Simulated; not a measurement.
## SiC (Moissanite 3C): the band gap under zero-point and thermal motion

Aim: by how much do lattice vibrations shift the gap of SiC (Moissanite 3C) at 0 K and on heating?

Main program and level: unnamed code; DFT PBE, scalar-relativistic, plane waves, PAW.

**What experiment says.**

“Insight into the structural, elastic and electronic properties of a new orthorhombic 6O-SiC polytype” (2020, pmc:7200658) quotes from earlier work for SiC, cubic 3C zincblende (literature value): band gap (indirect gap) 2.4 eV [literature value; measurement temperature and method not stated].

“Thermal Expansion of 3C-SiC Obtained from In-Situ X-ray Diffraction at High Temperature and First-Principal Calculations” (2022, pmc:9505936) quotes from earlier work for SiC, zinc blende (3C, beta) (bulk crystal): bulk modulus (bulk modulus B) 225 GPa [quoted from earlier work; slightly different from the 221 GPa implied by the listed …].

“Role of Spin, Phonon and Plasmon Dynamics on Ferromagnetism in Cr doped 3C-SiC” (2018, arxiv:1810.03146) reports for SiC, 3C zinc blende, by Raman scattering, 488 nm (undoped polycrystalline, with stacking faults): Raman mode (TO at Gamma) 796 cm⁻¹ [overlaps with a disorder-induced band at 789 cm-1; sample has stacking faults …].

For SiC, 3C (zinc blende) (high-purity CVD 3C-SiC wafer, 292 K), “Optical properties of silicon carbide for astrophysical applications I. New laboratory infrared reflectance spectra and optical constants” (2008, arxiv:0803.1210) gives, by FTIR reflectance, classical dispersion analysis: infrared mode (TO at Gamma) about 797.5 cm⁻¹ [TO position from reflectance band and dispersion fit; imperfect surface polish].

**1. The structure**

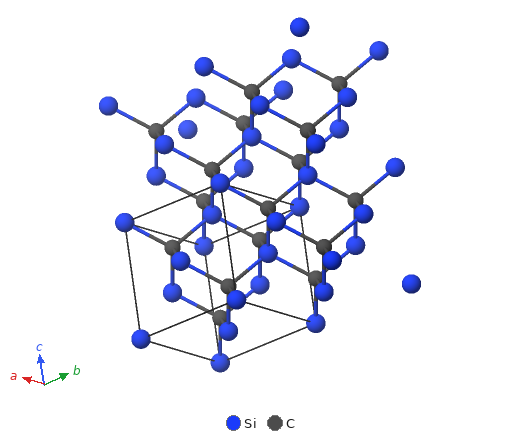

The starting structure, seen from a free direction (silicon blue, carbon dark grey). 1×2×2 cells are drawn. This picture shows the conventional cell, with its axes. Bonds to atoms that aren't drawn are left out. Some periodic images of atoms are drawn too.

**2. The cell as tabulated**

The cell keeps its given size, so that the results do not carry the functional's error in volume. Symmetry or small forces leave the ions in place.

input.yaml reads:

```yaml
crystal:
  lattice:
    - [0.0, 2.179, 2.179]
    - [2.179, 0.0, 2.179]
    - [2.179, 2.179, 0.0]
  atoms:
    - { symbol: Si, position: [0.0, 0.0, 0.0] }
    - { symbol: C, position: [0.75, 0.75, 0.75] }
kpoints:
  mp_grid: { grid: [10, 10, 10] }
hamiltonian:
  xc: pbe
scf:
  occupations: { method: gaussian, width: 0.02 }
output:
  forces: true
  stress: true
  eigenvalues: true
  populations: true
  write_density: true
  write_potential: true
  elf: true
  volumetric_format: npy
```

The run is started by

```sh
$ dft run input.yaml --threads 4 --pin off --max-ram 16384MiB --backend cpu --events-out ev --progress --plain --runs-dir out
```

Numbers of over 12 decimals in the logs are rounded to 6 here.

The log of the run:

```text
Engine: dft, aarch64-unknown-linux-gnu
Pseudopotentials: kind: paw
Pseudopotential: Si, paw, valence charge 4, recommended cutoff 420 eV (normal), Si.paw
Pseudopotential: C, paw, valence charge 4, recommended cutoff 420 eV (normal), C.paw
Functional definition: PBE
  parameter kappa = 0.804
  parameter beta = 0.066725
  exchange = pbe_x(kappa = kappa, mu = beta*pi^2/3)
  correlation = pbe_c(beta = beta)
Crystal: 2 atoms, lattice volume = 20.692 Å³
Basis set: ecut = 420 eV, 411 PW (Γ), exchange–correlation on 48×48×48 points (8 copies of the dense FFT grid, shifted against one another)
Bands: 8, of which v1, the nominal top of the filled ones, is band 4 counted from 1 (3 counted from 0)
Symmetry: 24 space group operations
Space group: F-43m (ITA 216), of the structure as read, at distance tolerance 2.7e-5 Å
k-points: 47 of 1000 (time reversal used)
Non-local potential: Si, projectors of the file, l = 0: 2, l = 1: 2, l = 2: 2
Non-local potential: C, projectors of the file, l = 0: 2, l = 1: 2, l = 2: 1
PAW form: soft (Blöchl's): semilocal exchange-correlation on the pseudo side does not see the compensation charge
PAW one-centre angular grid: Si, 110 points (default); XC on 64 Gauss nodes
PAW one-centre angular grid: C, 110 points (default); XC on 64 Gauss nodes
Initial density: superposition of atomic densities (neutral atoms: chi_scale 0, normalization atom), corrected by the library's trained network
Initial wavefunctions: pseudopotential atomic-orbital guess
Functional: x = pbe(κ = 0.804, μ = 0.219515), c = pbe(β = 0.066725)
SCF iter   1: F=—  HF=-887.156967 eV  |F-HF|=—  |Δ(HF+E_count)|=         —  Δρ=2.26e-3  dr2=1.09e-3  ethr=1.77e-3  ⟨swp⟩=6.1  Hψ=3156  notcnv=0
preconditioner: auto → none  [insulator: Δε(μ)=1.336 eV  Ē_g=14.040 eV  σ=0.020 eV  W_gap=1.00  n_scr=0 (ndim 8)  ℏωp=23.1 eV  f_vac=0.000  D(μ)=0.00/eV (n_scr^D=0)  ε∞_Penn≈3.7]
SCF iter   2: F=—  HF=-887.156950 eV  |F-HF|=—  |Δ(HF+E_count)|=   1.64e-5  Δρ=8.43e-4  dr2=9.22e-5  ethr=1.36e-5  ⟨swp⟩=2.5  Hψ=1069  notcnv=0
SCF iter   3: F=—  HF=-887.156961 eV  |F-HF|=—  |Δ(HF+E_count)|=   1.09e-5  Δρ=3.59e-4  dr2=6.51e-6  ethr=1.15e-6  ⟨swp⟩=2.6  Hψ=558  notcnv=0
SCF iter   4: F=—  HF=-887.156988 eV  |F-HF|=—  |Δ(HF+E_count)|=   2.65e-5  Δρ=4.17e-5  dr2=3.09e-7  ethr=8.13e-8  ⟨swp⟩=2.1  Hψ=550  notcnv=0
iter 5 did not close the SCF: its close was put off for the readings that it lacked (scf_convergence_deferred on its scf_iter line)
SCF iter   5: F=-887.156988 eV  HF=-887.156988 eV  |F-HF|=1.86e-9  |Δ(HF+E_count)|=   1.57e-7  Δρ=2.96e-6  dr2=7.53e-10  ethr=3.86e-9  ⟨swp⟩=2.2  Hψ=551  notcnv=0
SCF iter   6: F=-887.156988 eV  HF=-887.156988 eV  |F-HF|=3.23e-11  |Δ(HF+E_count)|=   1.84e-9  Δρ=3.24e-7  dr2=9.50e-12  ethr=9.42e-12  ⟨swp⟩=4.4  Hψ=1683  notcnv=0
SCF 1 converged in 6 iterations: F = -887.156988 eV  dr2 = 9.50e-12
  greatest PAW one-centre occupation: 0.645 electrons in one spin orbital (limit 2), on the C atom at site 1 (counted from 0), in its partial waves of l = 0
SCF converged after 6 iterations
Free energy (F): -887.156988 eV
Harris-Foulkes:  -887.156988 eV  (|F-HF|=3.23e-11)
Internal energy: -887.156988 eV  (E = F + TS)
E sigma→0 (E₀):  -887.156988 eV
Fermi energy:    10.159343 eV
--- Per-component energies (eV) ---
  E_band       = 28.694762
  E_kinetic    = 135.723460
  E_local      = -104.408718  (includes V_loc(G=0)·N_el)
  E_nonlocal   = 51.849445
  E_hartree    = 32.057423
  E_xc         = -105.503256
  E_vxc        = -109.369885  (∫ρ·V_xc dr)
  E_paw        = -612.091573  (= ΣΔE_a)
  E_vpaw       = -9.214387  (= ΣTr[D̂ρ^β])
  E_aug_tail   = 0.000011  (compensation charges beyond the density's cutoff)
  E_ewald      = -284.783780
  E_smearing   = -0.000000  (= −TS)
  E_closure    = 0.000000  (closes the sum)
  Σ components = -887.156988   (vs F -887.156988, Δ=0.00e0)
--- Forces (eV/Å), atoms counted from 1 ---
  atom   1  Si    -0.00000000     0.00000000     0.00000000
  atom   2  C      0.00000000    -0.00000000    -0.00000000
  max |Σ_I F_I| component: 1.48e-16 eV/Å
--- Stress (GPa, compression-positive) ---
        3.270198      -0.000000      -0.000000
        0.000000       3.270198       0.000000
       -0.000000       0.000000       3.270198
  P = ⅓ Tr σ = 3.2702 GPa (32.702 kbar)
--- Band table (eV; the first three rows and the last of 47) ---
  k-point 0: bands = ["-5.9243", "9.4796", "9.4796", "9.4796", "15.6933", "16.7893", "16.7893", "16.7893"]
  k-point 1: bands = ["-5.7288", "8.4712", "9.3460", "9.3460", "15.9607", "17.0320", "17.0320", "17.0581"]
  k-point 2: bands = ["-5.1514", "6.3515", "9.0392", "9.0392", "15.6774", "17.3902", "17.3902", "18.2526"]
  k-point 46: bands = ["-0.6988", "2.3441", "4.6856", "4.9084", "14.1642", "17.5362", "19.5053", "20.6798"]
--- Löwdin populations: 2 sites ---
  site symbol       q [e]
     0     Si      2.9459
     1      C      4.9773
  spilling = 0.009598 (of n_electrons = 8.000000)
```

It took 0.58 s on 4 threads of Arm Neoverse V1, shared host; peak memory 0.26 GiB; 1.8 s of CPU time.

Numbers from this step:

```yaml
free_energy: -887.1570 eV
pressure: 3.270 GPa
energy_per_atom: -443.5785 eV
volume_per_atom: 10.35 Å³/atom
vbm_k: 0, 0, 0
cbm_k: 0, -0.5, -0.5
gap_on_the_ground_state_mesh: 1.359 eV
direct_gap_on_the_ground_state_mesh: 4.546 eV
```

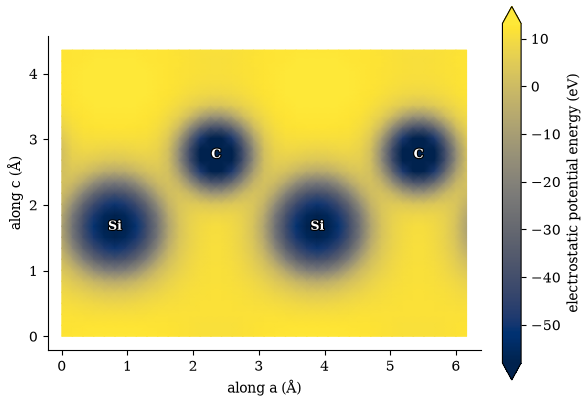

Electrostatic potential energy in the ac plane of a cell with a along [110], b along [-110] and c along [001] of the cube at fractional y = 0.000, with atoms of Si and C within 0.2 Å of it. With pseudopotentials it is smooth inside the atoms' cores, unlike the true potential. The map starts off the cell's origin, so that atoms lie inside it.

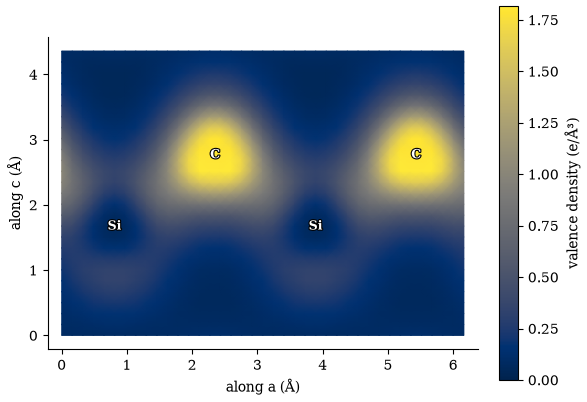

Valence density in the ac plane of a cell with a along [110], b along [-110] and c along [001] of the cube at fractional y = 0.000, with atoms of Si and C within 0.2 Å of it. It is the smooth field of the valence electrons, not physical close to the nuclei. The map starts off the cell's origin, so that atoms lie inside it.

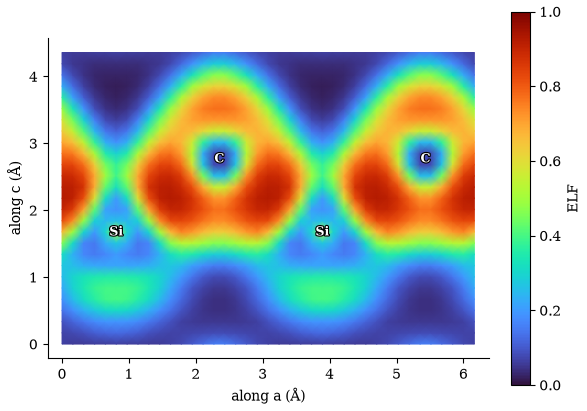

ELF in the ac plane of a cell with a along [110], b along [-110] and c along [001] of the cube at fractional y = 0.000, with atoms of Si and C within 0.2 Å of it. It is the smooth field of the valence electrons, not physical close to the nuclei. The map starts off the cell's origin, so that atoms lie inside it.

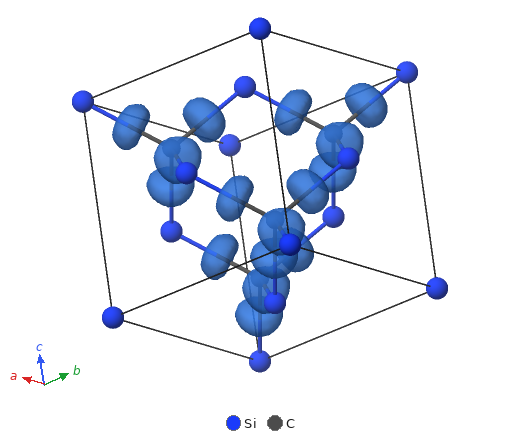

Surface of ELF = 0.84. Bonds to atoms that aren't drawn are left out.

At this level the gap is 1.36 eV on the k-mesh of the self-consistent run, which can miss the band edges.

**3. Curvature at the band edges**

The curvature is taken from levels at small steps around each extremum, in 13 directions and at two step lengths.

input.yaml, the sections that differ from step 2:

```yaml
scf:
  occupations: { method: gaussian, width: 0.01 }
  n_extra_bands: 8
output:
  eigenvalues: true
  eigenstates:
    kpoints:
      - [0.0, -0.5, -0.5]
      - [0.0, -0.497225611, -0.497225611]
      - [0.002774389, -0.5, -0.497225611]
      - [0.002774389, -0.497225611, -0.5]
      - [0.001961789, -0.498038211, -0.496076421]
      - [-0.001961789, -0.498038211, -0.5]
      - [0.001961789, -0.496076421, -0.498038211]
      - [-0.001961789, -0.5, -0.498038211]
      [... 98 more points cut here ...]
checkpoint:
  read: start.run
  write: ck
  compress: false
  write_wavefunctions: false
  write_every: 100000
# crystal, kpoints, hamiltonian: as in step 2
```

The log of the run:

```text
Warning: checkpoint.read: basis.xc_grid differs: saved 2, current 1 (points along each axis for each point of the dense box; where the key is left out runs that use forces, runs that use the stress, dielectric runs by a finite field, finite-displacement phonons, runs of phonons.displacement_patterns under a GGA or a meta-GGA, phonons by method: dfpt, dielectric runs by the response, runs on support functions, runs on [...]
[...]
Crystal: 2 atoms, lattice volume = 20.692 Å³
Basis set: ecut = 420 eV, 411 PW (Γ)
Bands: 12, of which v1, the nominal top of the filled ones, is band 4 counted from 1 (3 counted from 0)
Symmetry: 24 space group operations
[...]
k-points: 47 of 1000 (time reversal used)
[...]
iter 1 solved again at ethr=1.25e-7 eV; its pass at ethr=3.10e-3 eV (dr2=9.97e-6 eV) is discarded
SCF iter   1: F=—  HF=-887.156991 eV  |F-HF|=—  |Δ(HF+E_count)|=         —  Δρ=7.19e-7  dr2=6.70e-11  ethr=1.25e-7  ⟨swp⟩=3.1  Hψ=5553  notcnv=0
eigensolver tolerance schedule: the retry pair's looser diagonalisation over-reported the residual by 148712.54 of it (diagonalisation noise at an unbounded share of the residual, at the tolerance the schedule requests for it); recorded, not acted on — ethr = c·dr2/N_el stays at c = 1.0e-1
[...]
SCF iter   2: F=-887.156991 eV  HF=-887.156991 eV  |F-HF|=8.19e-12  |Δ(HF+E_count)|=  8.55e-10  Δρ=3.01e-7  dr2=9.26e-12  ethr=1.00e-12  ⟨swp⟩=3.9  Hψ=1648  notcnv=0
SCF 1 converged in 2 iterations: F = -887.156991 eV  dr2 = 9.26e-12
[...]
NSCF: frozen V_eff on 106 k-points
SCF converged after 2 iterations
Free energy (F): -887.156991 eV
[...]
Internal energy: -887.156991 eV  (E = F + TS)
E sigma→0 (E₀):  -887.156991 eV
Fermi energy:    10.159334 eV
[...]
--- Band table (eV; the first three rows and the last of 47) ---
  k-point 0: bands = [-5.9243, 9.4796, 9.4796, 9.4796, 15.6933, 16.7893, 16.7893, 16.7893, ... 4 higher]
  k-point 1: bands = [-5.7289, 8.4712, 9.3460, 9.3460, 15.9607, 17.0320, 17.0320, 17.0581, ... 4 higher]
  k-point 2: bands = [-5.1514, 6.3515, 9.0392, 9.0392, 15.6774, 17.3902, 17.3902, 18.2526, ... 4 higher]
  k-point 46: bands = [-0.6988, 2.3441, 4.6856, 4.9084, 14.1642, 17.5362, 19.5053, 20.6798, ... 4 higher]
```

The job ended after 1.1 s (4 threads; peak memory 0.26 GiB).

This step gave:

| Quantity | Value |
| --- | --- |
| gap | 1.359 eV |
| least direct gap at the extrema | 4.546 eV |

Principal masses from central differences at 0.008 and 0.03 1/Å; none where several bands meet, where no mass tensor could be fitted or where the gap at the point is too small for a parabola. Band extrema:

```csv
band,point,k1,k2,k3,valleys in the zone,degeneracy,E - E_VBM (eV),direct gap there (eV),m1 (m_e),m2 (m_e),m3 (m_e),DOS mass of one valley (m_e),conductivity mass (m_e),non-parabolicity (1/eV)
conduction,X,0,-0.5,-0.5,3,1,1.359,4.546,0.218,0.218,0.631,0.311,0.279,-
valence,Γ,0,0,0,1,3,0,6.214,-,-,-,-,-,-
```

Cartesian directions of the cell. Directional masses, by row:

```csv
band,point,branch from the edge,offset from the edge (eV),m along 100 (m_e),m along 010 (m_e),m along 001 (m_e),m along 110 (m_e),m along 101 (m_e),m along 011 (m_e),m along 111 (m_e)
conduction,X,1,0,0.665,0.216,0.216,0.319,0.319,0.222,0.281
valence,Γ,1,0,0.595,0.595,0.595,14.8,14.8,14.8,1.65
valence,Γ,2,0,0.595,0.595,0.595,0.595,0.595,0.595,1.65
valence,Γ,3,0,0.368,0.368,0.368,0.231,0.231,0.231,0.205
```

The band alignment (eV, zero at the valence-band maximum):

```
              energy (eV)
conduction X         1.36
   valence Γ         0.00
   valence Γ         0.00
   valence Γ         0.00
```

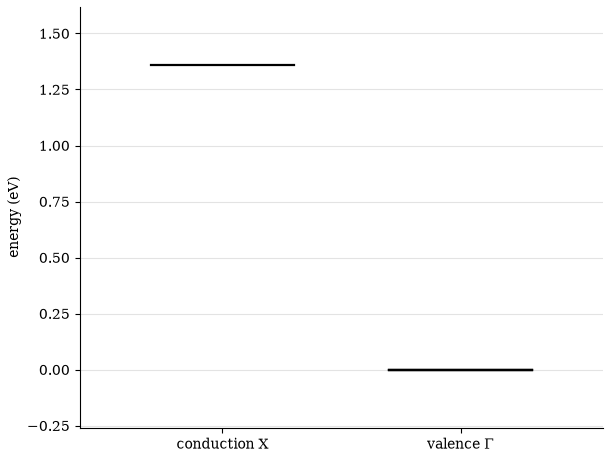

Band alignment.

The refined gap is 1.359 eV, within a few meV of the value on the ground-state mesh. The valence top is threefold here, which spin–orbit coupling would split.

**4. Linear response at Γ**

The response to fields and displacements at Γ gives ε∞, the Born charges and the optical modes.

input.yaml, the sections that differ from step 3:

```yaml
scf:
  occupations: { method: fixed }
output:
  eigenvalues: true
phonons:
  method: dfpt
  dielectric: true
  rigid_motions: translations
# crystal, kpoints, hamiltonian: as in step 3
# checkpoint: removed
```

The log of the run:

```text
[...]
Crystal: 2 atoms, lattice volume = 20.692 Å³
Basis set: ecut = 420 eV, 411 PW (Γ), exchange–correlation on 48×48×48 points (8 copies of the dense FFT grid, shifted against one another)
Bands: 8, of which v1, the nominal top of the filled ones, is band 4 counted from 1 (3 counted from 0)
Symmetry: 24 space group operations
k-points: 171 of 1000 (irreducible under 4 space group operations, time reversal used)
[...]
SCF iter   1: F=—  HF=-887.157031 eV  |F-HF|=—  |Δ(HF+E_count)|=         —  Δρ=2.28e-3  dr2=1.11e-3  ethr=1.77e-3  ⟨swp⟩=4.8  Hψ=9648  notcnv=0  defer=284
[...]
SCF iter   6: F=-887.156988 eV  HF=-887.156988 eV  |F-HF|=2.60e-11  |Δ(HF+E_count)|=   1.95e-9  Δρ=3.19e-7  dr2=9.85e-12  ethr=1.25e-12  ⟨swp⟩=7.0  Hψ=7850  notcnv=0
SCF 1 converged in 6 iterations: F = -887.156988 eV  dr2 = 9.85e-12
[...]
DFPT response loops at Γ: preconditioner auto → none (the input reference at scf.mixing.eps_inf says where Resta's filter doesn't serve); β = 0.50; Broyden in place of MSR1
── the response to a field inside a basis, on 10×10×10 k-points: an SCF that follows is theirs, and a resumed run solves both again ──
Bands: 5, of which v1, the nominal top of the filled ones, is band 4 counted from 1 (3 counted from 0)
k-points: 110 of 1000 (irreducible under 6 space group operations, time reversal used)
[...]
Eigensolver: Dense (110 Hₖ)
SCF iter   1: F=—  HF=-887.158302 eV  |F-HF|=—  |Δ(HF+E_count)|=         —  Δρ=3.79e-4  dr2=4.26e-6  ethr=1.00e-1
[...]
SCF iter   4: F=-887.158310 eV  HF=-887.158310 eV  |F-HF|=4.99e-10  |Δ(HF+E_count)|=   2.65e-8  Δρ=3.63e-6  dr2=8.97e-10  ethr=2.72e-9
SCF 1 converged in 4 iterations: F = -887.158310 eV  dr2 = 8.97e-10
[...]
SCF converged after 6 iterations
Free energy (F): -887.156988 eV
[...]
Internal energy: -887.156988 eV  (E = F + TS)
E sigma→0 (E₀):  -887.156988 eV
Fermi energy:    9.479616 eV
[...]
--- Band table (eV; the first three rows and the last of 171) ---
[...]
--- Phonons (Γ-DFPT): 2 representative perturbations + reference, on 171 of 1000 k-points (Σ response iterations 6) ---
  k mesh reduced under 4 symmetry operations, with k and −k counted as one. Each operation leaves every solved perturbation unchanged. A smaller set is not considered because the run solves the response to a homogeneous field
  ASR residual: 1.479e-4 → 0.000e0 eV/Å²; symmetrization residual: 2.087e-7 eV/Å²
  ASR residual per site (eV/Å²): 4.80e-5 1.48e-4
  Γ frequencies (cm⁻¹): 0.00 0.00 0.00 787.99 787.99 787.99
  ε∞ (high-frequency dielectric tensor):
        6.960890     0.000000    -0.000000
        0.000000     6.960890     0.000000
       -0.000000     0.000000     6.960890
  ε⁰ (static dielectric tensor: ions relaxed, cell fixed):
       10.311320    -0.000000    -0.000000
       -0.000000    10.311320     0.000000
       -0.000000     0.000000    10.311320
  ε⁰ − ε∞ (ionic part):
        3.350429    -0.000000     0.000000
       -0.000000     3.350429     0.000000
        0.000000     0.000000     3.350429
  softest optical mode at Γ: 787.99 cm⁻¹; the repairs (sum rule, projections) moved no ω² at Γ by more than (1.84 cm⁻¹)²
  Born effective charges Z* (e; rows j = field, columns β = displacement):
    site 0:
         2.71291   -0.00000    0.00000
        -0.00000    2.71291    0.00000
         0.00000    0.00000    2.71291
    site 1:
        -2.71291    0.00000   -0.00000
         0.00000   -2.71291   -0.00000
        -0.00000   -0.00000   -2.71291
  Z* charge neutrality: 9.780e-4 e pre-enforcement
  solved inside a basis spanned on kpoints, on 10×10×10 k-points, its susceptibility summed on 14×14×14: ε∞ is read to err by 2.0e-2, Z* by 9.5e-3 e (field_mesh: kpoints solves on kpoints); Z* is corrected for what the basis lacks
  optical modes at Γ without the LO–TO term, one row a degenerate level:
      ω (cm⁻¹)  modes    IR ((D/Å)²/amu)
        787.99      3            60.5484
  optical modes at Γ + LO–TO along q̂ = [1.0000, 0.0000, 0.0000]:
      ω (cm⁻¹)  modes    IR ((D/Å)²/amu)
        787.99      2            40.3656
        959.06      1            20.1828
  optical modes at Γ + LO–TO along q̂ = [0.0000, 1.0000, 0.0000]:
      ω (cm⁻¹)  modes    IR ((D/Å)²/amu)
        787.99      2            40.3656
        959.06      1            20.1828
  optical modes at Γ + LO–TO along q̂ = [0.0000, 0.0000, 1.0000]:
      ω (cm⁻¹)  modes    IR ((D/Å)²/amu)
        787.99      2            40.3656
        959.06      1            20.1828
```

Run time: 7.8 s. Hardware: 4 threads; peak memory 0.43 GiB; 27 s of CPU time.

This step gave:

| Quantity | Value |
| --- | --- |
| Γ frequencies | 0, 0, 0, 788.0, 788.0, 788.0 cm⁻¹ (negative: imaginary), no LO-TO term |
| point group | -43m |

ε∞:

```
6.96 0.00 0.00
0.00 6.96 0.00
0.00 0.00 6.96
```

ε₀ (ions relaxed, fixed cell):

```
10.31  0.00  0.00
 0.00 10.31  0.00
 0.00  0.00 10.31
```

Born charge (rows field, columns displacement) (e), principal values of the symmetric part by kind of site:

| atom | atoms with these values | low | middle | high | mean |
| --- | --- | --- | --- | --- | --- |
| Si1 | 1 | 2.71 | 2.71 | 2.71 | 2.71 |
| C2 | 1 | -2.71 | -2.71 | -2.71 | -2.71 |

In full for Si1:

```
2.71 0.00 0.00
0.00 2.71 0.00
0.00 0.00 2.71
```

Transverse modes. Infrared lines, with heights relative to the strongest:

```
position (cm⁻¹)  label  IR intensity ((D/A)^2/amu), degenerate modes summed, relative
            788     T2                                                            100
```

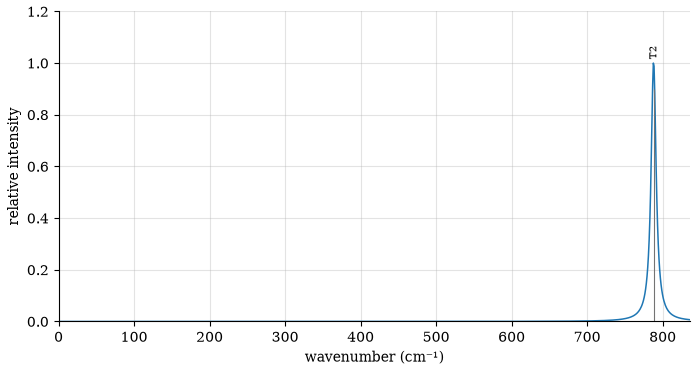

The infrared spectrum, broadened with Lorentzians of width 8 cm⁻¹; bars mark the lines.

No LO-TO term; unit eigenvectors of the mass-weighted matrix. Modes at Γ, with each element's share of the kinetic energy:

```csv
mode,frequency (cm⁻¹),symmetry,Si %,C %
1,0.0,T2,70,30
2,0.0,T2,70,30
3,0.0,T2,70,30
4,788.0,T2,30,70
5,788.0,T2,30,70
6,788.0,T2,30,70
```

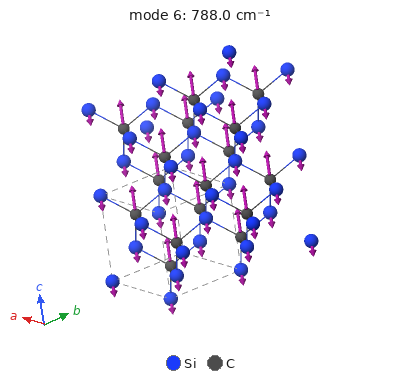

Displacement patterns of mode 6 at Γ; arrows are exaggerated. Bonds to atoms that aren't drawn are left out. 1×2×2 conventional cells are drawn. Some periodic images of atoms are drawn too.

The ions raise the dielectric constant from 6.96 to 10.3, as means over the axes. At Γ itself the modes leave out the LO-TO term; with it the longitudinal polar modes lie above their transverse partners.

(Continued in part 2 of 5.)

[Launcher and loader lines and one remark on files are left out of these logs.]

[Logs are printed without paths, hosts, clocks, repeated set-up lines and the standing remarks that a program may print on its own settings, such as how far it seeks lower states.]

[Hosts, paths, dates, database ids (printed as entryN), source tags and the programs' standing remarks are cut or masked in the printed files.]
